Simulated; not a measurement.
# Atoms in LiBiO₃

LiBiO₃, orthorhombic, space group Pccn (No. 56), with a = 4.947 Å, b = 8.867 Å and c = 10.774 Å. The picture shows the structure after relaxing cell and atoms with PBEsol.

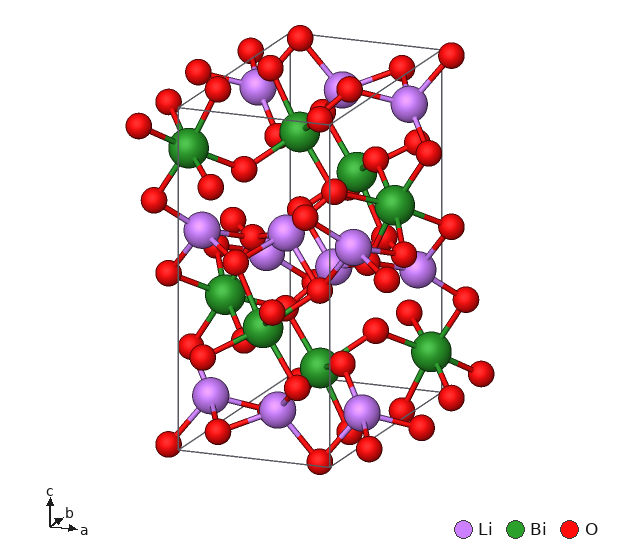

Thin lines mark the conventional cell. Atoms beyond the cell are drawn where they complete the neighbours of those inside.

Each Li has four O neighbours, 1.93–2.04 Å away. Around each Bi lie six O, at the corners of a distorted octahedron, 2.09–2.14 Å away. The BiO₆ octahedra share edges and corners with one another. Taken together, the bonds run through the whole crystal in three dimensions.

With 8 formula units in a cell of 472.6 Å³ the density is 7.42 g/cm³. The structure is taken as given: this run doesn't tell whether it is the form that the compound takes at room conditions.

Cost of the run (cell relaxation, PBEsol, LiBiO3, 40 atoms, k-mesh 8×5×4, cutoff 420 eV): 7 min of wall time on 4 threads of Intel Xeon Platinum 8488C (Sapphire Rapids), shared host.
